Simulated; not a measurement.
**BGeH (singlet): PBE, r2SCAN, PBE0, B3LYP over a scan of the angle Ge1–B2–H3, cc-pVTZ**

How well do these functionals follow the top wave-function level for BGeH (singlet) over a scan of the angle Ge1–B2–H3?

Method: cc-pVTZ, all electrons in the functionals; program: unnamed code, Gaussian basis.

To be run: PBE, r2SCAN, PBE0, B3LYP, at 66.6°; 84.1°; 105.0°; 120.4°; 140.1°; 156.6°; 180.0°.

19 further runs of the same task are left out: 13 that didn't finish, 6 set aside as unsound or not needed.

### Step 1. What is computed

The geometry derives from a PBE0/def2-TZVP stationary point (not a proven minimum). One angle is set to the value named; bond lengths are kept. No spin-orbit coupling is included. The filled d shell of Ge may be among the frozen orbitals whatever the setting's name suggests; the logs give the count.

3 atoms, charge 0, spin multiplicity 1.

Atoms are counted from 1 here; the program's logs count them from 0.

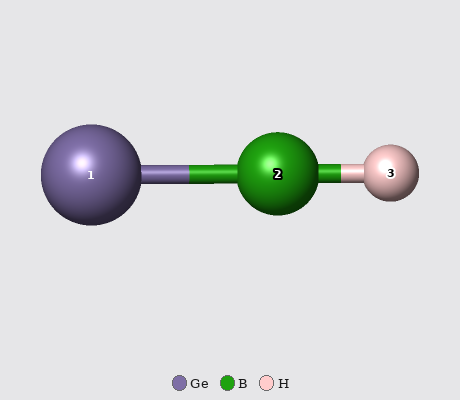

The geometry (germanium purple, boron green, hydrogen pink); atoms are numbered from 1 in the order of the file.

Coordinates:

```mol
BGeH
  3D, bonds by distance, orders not assigned

  3  2  0  0  0  0  0  0  0  0999 V2000
    0.0000    0.0000    1.7045 Ge  0  0
    0.0000    0.0000   -0.2583 B   0  0
    0.0000    0.0000   -1.4462 H   0  0
  1  2  8  0
  2  3  8  0
M  END
```

No dispersion term is added. B3LYP takes the VWN-RPA correlation.

The geometry shown and the zero of energy belong to the point 180.0°. The yardstick, UCCSD(T), and other wave-function levels (R restricted, U unrestricted, valence and pair active spaces) come from earlier runs.

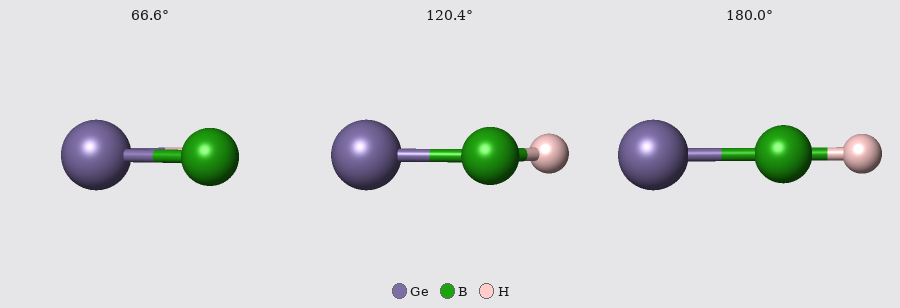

Three points of the scan; sticks are drawn by distance.

### Step 2. PBE, 66.6°

in.yaml

```yaml
crystal:
  periodic: [false, false, false]
  atoms:
    - {symbol: Ge, position_ang: [0.217723, 0.000000, 0.158583]}
    - {symbol: B, position_ang: [-1.422808, 0.000000, -0.919045]}
    - {symbol: H, position_ang: [-0.429995, 0.000000, -1.571201]}
basis:
  gaussian: {orbitals: cc-pVTZ}
magnetization: {spin_polarized: true, initial_magnetization: 0}
hamiltonian: {xc: {name: PBE}}
output: {orbitals: {seedname: orbitals}}
```

Run with:

```sh
> dft run in.yaml --threads 1 --pin off --events-out ev --progress --plain --max-ram 2393MiB
```

Standard output (excerpt; [...] marks lines left out):

```text
Functional definition: PBE
  name "PBE"
  cite "Perdew, Burke & Ernzerhof, Phys. Rev. Lett. 77, 3865 (1996) doi:10.1103/PhysRevLett.77.3865"
  parent pbe
[...]
629 factors; their error is unknown
[...]
mean field -57197.79202010 eV, -2101.9800866829 hartree, gradient 9.2e-6 eV, S^2 1.012311; 11 other end points of the search recorded, 0 dependent functions left out
reference -57197.79204922 eV, -2101.9800877530 hartree; 19, 19 occupied and 68, 68 virtual orbitals, 629 factors
Total energy: -57197.79204922 eV, -2101.9800877530 hartree
```

Wall time 21 s (1 thread of Intel Xeon Platinum 8259CL at 2.50GHz, shared host).

From the report: ⟨S²⟩ of the determinant 1.012 (pure singlet: 0.00). The determinant is far from a pure spin state, so its energy mixes those of several spin states (harmless only where they are near-degenerate, as at dissociation).

### Step 3. PBE, 84.1°

in.yaml

```yaml
crystal:
  periodic: [false, false, false]
  atoms:
    - {symbol: Ge, position_ang: [0.193433, 0.000000, 0.193463]}
    - {symbol: B, position_ang: [-1.264073, 0.000000, -1.121186]}
    - {symbol: H, position_ang: [-0.382023, 0.000000, -1.916782]}
basis:
  gaussian: {orbitals: cc-pVTZ}
magnetization: {spin_polarized: true, initial_magnetization: 0}
hamiltonian: {xc: {name: PBE}}
output: {orbitals: {seedname: orbitals}}
```

Same command.

Standard output (excerpt; [...] marks lines left out):

```text
Functional definition: PBE
  name "PBE"
  cite "Perdew, Burke & Ernzerhof, Phys. Rev. Lett. 77, 3865 (1996) doi:10.1103/PhysRevLett.77.3865"
  parent pbe
[...]
629 factors; their error is unknown
[...]
mean field -57197.98904370 eV, -2101.9873271664 hartree, gradient 1.1e-6 eV, S^2 1.019589; 11 other end points of the search recorded, 0 dependent functions left out
reference -57197.98907254 eV, -2101.9873282264 hartree; 19, 19 occupied and 68, 68 virtual orbitals, 629 factors
Total energy: -57197.98907254 eV, -2101.9873282264 hartree
```

Wall time 24 s (1 thread of Intel Xeon Platinum 8259CL at 2.50GHz, shared host).

From the report: ⟨S²⟩ of the determinant 1.020 (pure singlet: 0.00). The determinant is far from a pure spin state, so its energy mixes those of several spin states (harmless only where they are near-degenerate, as at dissociation).

### Step 4. PBE, 105.0°

in.yaml

```yaml
crystal:
  periodic: [false, false, false]
  atoms:
    - {symbol: Ge, position_ang: [0.158579, 0.000000, 0.229157]}
    - {symbol: B, position_ang: [-1.036304, 0.000000, -1.328045]}
    - {symbol: H, position_ang: [-0.313188, 0.000000, -2.270429]}
basis:
  gaussian: {orbitals: cc-pVTZ}
magnetization: {spin_polarized: true, initial_magnetization: 0}
hamiltonian: {xc: {name: PBE}}
output: {orbitals: {seedname: orbitals}}
```

Same command.

Standard output (excerpt; [...] marks lines left out):

```text
Functional definition: PBE
  name "PBE"
  cite "Perdew, Burke & Ernzerhof, Phys. Rev. Lett. 77, 3865 (1996) doi:10.1103/PhysRevLett.77.3865"
  parent pbe
[...]
629 factors; their error is unknown
[...]
mean field -57198.26221073 eV, -2101.9973658696 hartree, gradient 6.8e-6 eV, S^2 1.019640; 8 other end points of the search recorded, 0 dependent functions left out
reference -57198.26223953 eV, -2101.9973669282 hartree; 19, 19 occupied and 68, 68 virtual orbitals, 629 factors
Total energy: -57198.26223953 eV, -2101.9973669282 hartree
```

Run time: 17 s. Hardware: 1 thread of Intel Xeon Platinum 8259CL at 2.50GHz, shared host.

From the report: ⟨S²⟩ of the determinant 1.020 (pure singlet: 0.00). The determinant is far from a pure spin state, so its energy mixes those of several spin states (harmless only where they are near-degenerate, as at dissociation).

### Step 5. PBE, 120.4°

in.yaml

```yaml
crystal:
  periodic: [false, false, false]
  atoms:
    - {symbol: Ge, position_ang: [0.129459, 0.000000, 0.250650]}
    - {symbol: B, position_ang: [-0.846007, 0.000000, -1.452608]}
    - {symbol: H, position_ang: [-0.255677, 0.000000, -2.483383]}
basis:
  gaussian: {orbitals: cc-pVTZ}
magnetization: {spin_polarized: true, initial_magnetization: 0}
hamiltonian: {xc: {name: PBE}}
output: {orbitals: {seedname: orbitals}}
```

Launched as before.

Standard output (excerpt; [...] marks lines left out):

```text
Functional definition: PBE
  name "PBE"
  cite "Perdew, Burke & Ernzerhof, Phys. Rev. Lett. 77, 3865 (1996) doi:10.1103/PhysRevLett.77.3865"
  parent pbe
[...]
629 factors; their error is unknown
[...]
mean field -57198.49266801 eV, -2102.0058350186 hartree, gradient 2.7e-6 eV, S^2 1.015116; 11 other end points of the search recorded, 0 dependent functions left out
reference -57198.49269671 eV, -2102.0058360731 hartree; 19, 19 occupied and 68, 68 virtual orbitals, 629 factors
Total energy: -57198.49269671 eV, -2102.0058360731 hartree
```

Wall time 17 s (1 thread of Intel Xeon Platinum 8259CL at 2.50GHz, shared host).

From the report: ⟨S²⟩ of the determinant 1.015 (pure singlet: 0.00). The determinant is far from a pure spin state, so its energy mixes those of several spin states (harmless only where they are near-degenerate, as at dissociation).

### Step 6. PBE, 140.1°

in.yaml

```yaml
crystal:
  periodic: [false, false, false]
  atoms:
    - {symbol: Ge, position_ang: [0.088881, 0.000000, 0.271512]}
    - {symbol: B, position_ang: [-0.580830, 0.000000, -1.573511]}
    - {symbol: H, position_ang: [-0.175536, 0.000000, -2.690078]}
basis:
  gaussian: {orbitals: cc-pVTZ}
magnetization: {spin_polarized: true, initial_magnetization: 0}
hamiltonian: {xc: {name: PBE}}
output: {orbitals: {seedname: orbitals}}
```

Launched as before.

Standard output (excerpt; [...] marks lines left out):

```text
Functional definition: PBE
  name "PBE"
  cite "Perdew, Burke & Ernzerhof, Phys. Rev. Lett. 77, 3865 (1996) doi:10.1103/PhysRevLett.77.3865"
  parent pbe
[...]
629 factors; their error is unknown
[...]
mean field -57198.74692506 eV, -2102.0151787930 hartree, gradient 4.0e-6 eV, S^2 1.009688; 11 other end points of the search recorded, 0 dependent functions left out
reference -57198.74695496 eV, -2102.0151798914 hartree; 19, 19 occupied and 68, 68 virtual orbitals, 629 factors
Total energy: -57198.74695496 eV, -2102.0151798914 hartree
```

Run time: 23 s. Hardware: 1 thread of Intel Xeon Platinum 8259CL at 2.50GHz, shared host.

From the report: ⟨S²⟩ of the determinant 1.010 (pure singlet: 0.00). The determinant is far from a pure spin state, so its energy mixes those of several spin states (harmless only where they are near-degenerate, as at dissociation).

### Step 7. PBE, 156.6°

in.yaml

```yaml
crystal:
  periodic: [false, false, false]
  atoms:
    - {symbol: Ge, position_ang: [0.185062, 0.000000, 1.669075]}
    - {symbol: B, position_ang: [-0.212971, 0.000000, -0.252953]}
    - {symbol: H, position_ang: [0.027909, 0.000000, -1.416122]}
basis:
  gaussian: {orbitals: cc-pVTZ}
magnetization: {spin_polarized: true, initial_magnetization: 0}
hamiltonian: {xc: {name: PBE}}
output: {orbitals: {seedname: orbitals}}
```

The command is unchanged.

Standard output (excerpt; [...] marks lines left out):

```text
Functional definition: PBE
  name "PBE"
  cite "Perdew, Burke & Ernzerhof, Phys. Rev. Lett. 77, 3865 (1996) doi:10.1103/PhysRevLett.77.3865"
  parent pbe
[...]
629 factors; their error is unknown
[...]
mean field -57198.89133864 eV, -2102.0204858938 hartree, gradient 2.3e-6 eV, S^2 1.006782; 11 other end points of the search recorded, 0 dependent functions left out
reference -57198.89136870 eV, -2102.0204869987 hartree; 19, 19 occupied and 68, 68 virtual orbitals, 629 factors
Total energy: -57198.89136870 eV, -2102.0204869987 hartree
```

It took 27 s on 1 thread of Intel Xeon Platinum 8259CL at 2.50GHz, shared host.

From the report: ⟨S²⟩ of the determinant 1.007 (pure singlet: 0.00). The determinant is far from a pure spin state, so its energy mixes those of several spin states (harmless only where they are near-degenerate, as at dissociation).

### Step 8. PBE, 180.0°

in.yaml

```yaml
crystal:
  periodic: [false, false, false]
  atoms:
    - {symbol: Ge, position_ang: [0.000000, 0.000000, 1.704490]}
    - {symbol: B, position_ang: [0.000000, 0.000000, -0.258320]}
    - {symbol: H, position_ang: [0.000000, 0.000000, -1.446169]}
basis:
  gaussian: {orbitals: cc-pVTZ}
magnetization: {spin_polarized: true, initial_magnetization: 0}
hamiltonian: {xc: {name: PBE}}
output: {orbitals: {seedname: orbitals}}
```

Launched as before.

Standard output (excerpt; [...] marks lines left out):

```text
Functional definition: PBE
  name "PBE"
  cite "Perdew, Burke & Ernzerhof, Phys. Rev. Lett. 77, 3865 (1996) doi:10.1103/PhysRevLett.77.3865"
  parent pbe
[...]
629 factors; their error is unknown
[...]
mean field -57198.96831728 eV, -2102.0233148069 hartree, gradient 2.6e-5 eV, S^2 1.005258; 10 other end points of the search recorded, 0 dependent functions left out
reference -57198.96834747 eV, -2102.0233159161 hartree; 19, 19 occupied and 68, 68 virtual orbitals, 629 factors
Total energy: -57198.96834747 eV, -2102.0233159161 hartree
```

Run time: 12 s. Hardware: 1 thread of Intel Xeon Platinum 8259CL at 2.50GHz, shared host.

From the report: ⟨S²⟩ of the determinant 1.005 (pure singlet: 0.00). The determinant is far from a pure spin state, so its energy mixes those of several spin states (harmless only where they are near-degenerate, as at dissociation).

### Step 9. r2SCAN, 66.6°

in.yaml

```yaml
crystal:
  periodic: [false, false, false]
  atoms:
    - {symbol: Ge, position_ang: [0.217723, 0.000000, 0.158583]}
    - {symbol: B, position_ang: [-1.422808, 0.000000, -0.919045]}
    - {symbol: H, position_ang: [-0.429995, 0.000000, -1.571201]}
basis:
  gaussian: {orbitals: cc-pVTZ}
magnetization: {spin_polarized: true, initial_magnetization: 0}
hamiltonian: {xc: {name: r2SCAN}}
```

Launched as before.

Standard output (excerpt; [...] marks lines left out):

```text
Functional definition: r2SCAN
  name "r2SCAN"
  cite "Furness, Kaplan, Ning, Perdew & Sun, J. Phys. Chem. Lett. 11, 8208 (2020) doi:10.1021/acs.jpclett.0c02405"
  cite "Furness, Kaplan, Ning, Perdew & Sun, J. Phys. Chem. Lett. 11, 9248 (2020) doi:10.1021/acs.jpclett.0c03077"
  parent r2scan
[...]
629 factors; their error is unknown
[...]
mean field -57206.79203839 eV, -2102.3108312545 hartree, gradient 7.1e-6 eV, S^2 1.028459; 9 other end points of the search recorded, 0 dependent functions left out
reference -57206.79204998 eV, -2102.3108316803 hartree; 19, 19 occupied and 68, 68 virtual orbitals, 629 factors
Total energy: -57206.79204998 eV, -2102.3108316803 hartree
```

It took 26 s on 1 thread of Intel Xeon Platinum 8259CL at 2.50GHz, shared host.

From the report: ⟨S²⟩ of the determinant 1.028 (pure singlet: 0.00). The determinant is far from a pure spin state, so its energy mixes those of several spin states (harmless only where they are near-degenerate, as at dissociation).

### Step 10. r2SCAN, 84.1°

in.yaml

```yaml
crystal:
  periodic: [false, false, false]
  atoms:
    - {symbol: Ge, position_ang: [0.193433, 0.000000, 0.193463]}
    - {symbol: B, position_ang: [-1.264073, 0.000000, -1.121186]}
    - {symbol: H, position_ang: [-0.382023, 0.000000, -1.916782]}
basis:
  gaussian: {orbitals: cc-pVTZ}
magnetization: {spin_polarized: true, initial_magnetization: 0}
hamiltonian: {xc: {name: r2SCAN}}
output: {forces: true}
```

The command is unchanged.

Standard output:

```text
Functional definition: r2SCAN
  name "r2SCAN"
  cite "Furness, Kaplan, Ning, Perdew & Sun, J. Phys. Chem. Lett. 11, 8208 (2020) doi:10.1021/acs.jpclett.0c02405"
  cite "Furness, Kaplan, Ning, Perdew & Sun, J. Phys. Chem. Lett. 11, 9248 (2020) doi:10.1021/acs.jpclett.0c03077"
  parent r2scan
  parameter k0 = 0.174
  parameter k1 = 0.065
  parameter a1 = 4.9479
  exchange = r2scan_x(k0 = k0, k1 = k1, a1 = a1)
  correlation = r2scan_c
629 factors; their error is unknown
mean field evaluation 1: about -57201.0702 eV, gradient 2.8e1 eV
mean field evaluation 2: about -57161.7177 eV, gradient 6.6e1 eV
mean field evaluation 4: about -57201.6898 eV, gradient 2.2e1 eV
mean field evaluation 8: about -57206.1319 eV, gradient 8.0e-2 eV
mean field evaluation 16: about -57206.1263 eV, gradient 8.3e-4 eV
mean field evaluation 32: about -57206.9757 eV, gradient 2.2e-5 eV
mean field evaluation 64: about -57205.8351 eV, gradient 4.3e0 eV
mean field evaluation 96: about -57206.9387 eV, gradient 6.6e-1 eV
mean field -57206.97572583 eV, -2102.3175816435 hartree, gradient 3.8e-7 eV, S^2 1.050127; 9 other end points of the search recorded, 0 dependent functions left out
the calculation of the forces begins
reference -57206.97573749 eV, -2102.3175820719 hartree; 19, 19 occupied and 68, 68 virtual orbitals, 629 factors
Total energy: -57206.97573749 eV, -2102.3175820719 hartree
Atom 0 at     0.193433     0.000000     0.193463 Å, force    -0.429677    -0.000000     0.029568 eV/Å
Atom 1 at    -1.264073     0.000000    -1.121186 Å, force    -0.205628    -0.000000     1.232735 eV/Å
Atom 2 at    -0.382023     0.000000    -1.916782 Å, force     0.635304     0.000000    -1.262303 eV/Å
Dipole moment:     0.188135     0.000000     0.108510 e Å
```

Wall time 32 s (1 thread of Intel Xeon Platinum 8259CL at 2.50GHz, shared host).

From the report: ⟨S²⟩ of the determinant 1.050 (pure singlet: 0.00). The determinant is far from a pure spin state, so its energy mixes those of several spin states (harmless only where they are near-degenerate, as at dissociation).

### Step 11. r2SCAN, 105.0°

in.yaml

```yaml
crystal:
  periodic: [false, false, false]
  atoms:
    - {symbol: Ge, position_ang: [0.158579, 0.000000, 0.229157]}
    - {symbol: B, position_ang: [-1.036304, 0.000000, -1.328045]}
    - {symbol: H, position_ang: [-0.313188, 0.000000, -2.270429]}
basis:
  gaussian: {orbitals: cc-pVTZ}
magnetization: {spin_polarized: true, initial_magnetization: 0}
hamiltonian: {xc: {name: r2SCAN}}
```

Launched as before.

Standard output (excerpt; [...] marks lines left out):

```text
Functional definition: r2SCAN
  name "r2SCAN"
  cite "Furness, Kaplan, Ning, Perdew & Sun, J. Phys. Chem. Lett. 11, 8208 (2020) doi:10.1021/acs.jpclett.0c02405"
  cite "Furness, Kaplan, Ning, Perdew & Sun, J. Phys. Chem. Lett. 11, 9248 (2020) doi:10.1021/acs.jpclett.0c03077"
  parent r2scan
[...]
629 factors; their error is unknown
[...]
mean field -57207.25263034 eV, -2102.3277576964 hartree, gradient 4.6e-6 eV, S^2 1.053797; 9 other end points of the search recorded, 0 dependent functions left out
reference -57207.25264205 eV, -2102.3277581269 hartree; 19, 19 occupied and 68, 68 virtual orbitals, 629 factors
Total energy: -57207.25264205 eV, -2102.3277581269 hartree
```

It took 24 s on 1 thread of Intel Xeon Platinum 8259CL at 2.50GHz, shared host.

From the report: ⟨S²⟩ of the determinant 1.054 (pure singlet: 0.00). The determinant is far from a pure spin state, so its energy mixes those of several spin states (harmless only where they are near-degenerate, as at dissociation).

### Step 12. r2SCAN, 120.4°

in.yaml

```yaml
crystal:
  periodic: [false, false, false]
  atoms:
    - {symbol: Ge, position_ang: [0.129459, 0.000000, 0.250650]}
    - {symbol: B, position_ang: [-0.846007, 0.000000, -1.452608]}
    - {symbol: H, position_ang: [-0.255677, 0.000000, -2.483383]}
basis:
  gaussian: {orbitals: cc-pVTZ}
magnetization: {spin_polarized: true, initial_magnetization: 0}
hamiltonian: {xc: {name: r2SCAN}}
output: {forces: true}
```

The command is unchanged.

Standard output:

```text
Functional definition: r2SCAN
  name "r2SCAN"
  cite "Furness, Kaplan, Ning, Perdew & Sun, J. Phys. Chem. Lett. 11, 8208 (2020) doi:10.1021/acs.jpclett.0c02405"
  cite "Furness, Kaplan, Ning, Perdew & Sun, J. Phys. Chem. Lett. 11, 9248 (2020) doi:10.1021/acs.jpclett.0c03077"
  parent r2scan
  parameter k0 = 0.174
  parameter k1 = 0.065
  parameter a1 = 4.9479
  exchange = r2scan_x(k0 = k0, k1 = k1, a1 = a1)
  correlation = r2scan_c
629 factors; their error is unknown
mean field evaluation 1: about -57202.9930 eV, gradient 2.3e1 eV
mean field evaluation 2: about -57177.7189 eV, gradient 5.5e1 eV
mean field evaluation 4: about -57205.3483 eV, gradient 1.2e1 eV
mean field evaluation 8: about -57206.6194 eV, gradient 6.6e-1 eV
mean field evaluation 16: about -57207.2899 eV, gradient 4.0e0 eV
mean field evaluation 32: about -57207.4907 eV, gradient 3.3e-5 eV
mean field evaluation 64: about -57207.4907 eV, gradient 3.1e-4 eV
mean field evaluation 96: about -57206.6452 eV, gradient 2.2e-1 eV
mean field evaluation 128: about -57207.4685 eV, gradient 5.0e-2 eV
mean field evaluation 160: about -57207.3947 eV, gradient 2.7e0 eV
mean field -57207.49074863 eV, -2102.3365083823 hartree, gradient 1.3e-8 eV, S^2 1.040070; 12 other end points of the search recorded, 0 dependent functions left out
the calculation of the forces begins
reference -57207.49076044 eV, -2102.3365088163 hartree; 19, 19 occupied and 68, 68 virtual orbitals, 629 factors
Total energy: -57207.49076044 eV, -2102.3365088163 hartree
Atom 0 at     0.129459     0.000000     0.250650 Å, force    -0.448098    -0.000000     0.109000 eV/Å
Atom 1 at    -0.846007     0.000000    -1.452608 Å, force     0.931909     0.000000     0.519212 eV/Å
Atom 2 at    -0.255677     0.000000    -2.483383 Å, force    -0.483811    -0.000000    -0.628212 eV/Å
Dipole moment:     0.057031     0.000000     0.022319 e Å
```

It took 50 s on 1 thread of Intel Xeon Platinum 8259CL at 2.50GHz, shared host.

From the report: ⟨S²⟩ of the determinant 1.040 (pure singlet: 0.00). The determinant is far from a pure spin state, so its energy mixes those of several spin states (harmless only where they are near-degenerate, as at dissociation).

### Step 13. r2SCAN, 140.1°

in.yaml

```yaml
crystal:
  periodic: [false, false, false]
  atoms:
    - {symbol: Ge, position_ang: [0.088881, 0.000000, 0.271512]}
    - {symbol: B, position_ang: [-0.580830, 0.000000, -1.573511]}
    - {symbol: H, position_ang: [-0.175536, 0.000000, -2.690078]}
basis:
  gaussian: {orbitals: cc-pVTZ}
magnetization: {spin_polarized: true, initial_magnetization: 0}
hamiltonian: {xc: {name: r2SCAN}}
output: {forces: true}
```

The command is unchanged.

Standard output:

```text
Functional definition: r2SCAN
  name "r2SCAN"
  cite "Furness, Kaplan, Ning, Perdew & Sun, J. Phys. Chem. Lett. 11, 8208 (2020) doi:10.1021/acs.jpclett.0c02405"
  cite "Furness, Kaplan, Ning, Perdew & Sun, J. Phys. Chem. Lett. 11, 9248 (2020) doi:10.1021/acs.jpclett.0c03077"
  parent r2scan
  parameter k0 = 0.174
  parameter k1 = 0.065
  parameter a1 = 4.9479
  exchange = r2scan_x(k0 = k0, k1 = k1, a1 = a1)
  correlation = r2scan_c
629 factors; their error is unknown
mean field evaluation 1: about -57203.9726 eV, gradient 2.1e1 eV
mean field evaluation 2: about -57193.4873 eV, gradient 3.8e1 eV
mean field evaluation 4: about -57206.5437 eV, gradient 6.1e0 eV
mean field evaluation 8: about -57206.8798 eV, gradient 9.0e-1 eV
mean field evaluation 16: about -57207.7554 eV, gradient 9.5e-5 eV
mean field evaluation 32: about -57207.7597 eV, gradient 1.2e-5 eV
mean field evaluation 64: about -57207.7597 eV, gradient 8.9e-6 eV
mean field evaluation 96: about -57206.8929 eV, gradient 1.4e-4 eV
mean field evaluation 128: about -57207.7554 eV, gradient 5.9e-4 eV
mean field evaluation 160: about -57207.7596 eV, gradient 5.0e-2 eV
mean field -57207.75967808 eV, -2102.3463913573 hartree, gradient 3.0e-9 eV, S^2 1.023370; 13 other end points of the search recorded, 0 dependent functions left out
the calculation of the forces begins
reference -57207.75968991 eV, -2102.3463917919 hartree; 19, 19 occupied and 68, 68 virtual orbitals, 629 factors
Total energy: -57207.75968991 eV, -2102.3463917919 hartree
Atom 0 at     0.088881     0.000000     0.271512 Å, force    -0.391866    -0.000000    -0.083200 eV/Å
Atom 1 at    -0.580830     0.000000    -1.573511 Å, force     0.879539     0.000000     0.386096 eV/Å
Atom 2 at    -0.175536     0.000000    -2.690078 Å, force    -0.487673    -0.000000    -0.302896 eV/Å
Dipole moment:     0.012636     0.000000    -0.038511 e Å
```

Wall time 64 s (1 thread of Intel Xeon Platinum 8259CL at 2.50GHz, shared host).

From the report: ⟨S²⟩ of the determinant 1.023 (pure singlet: 0.00). The determinant is far from a pure spin state, so its energy mixes those of several spin states (harmless only where they are near-degenerate, as at dissociation).

(Part 1 of 3 ends here.)
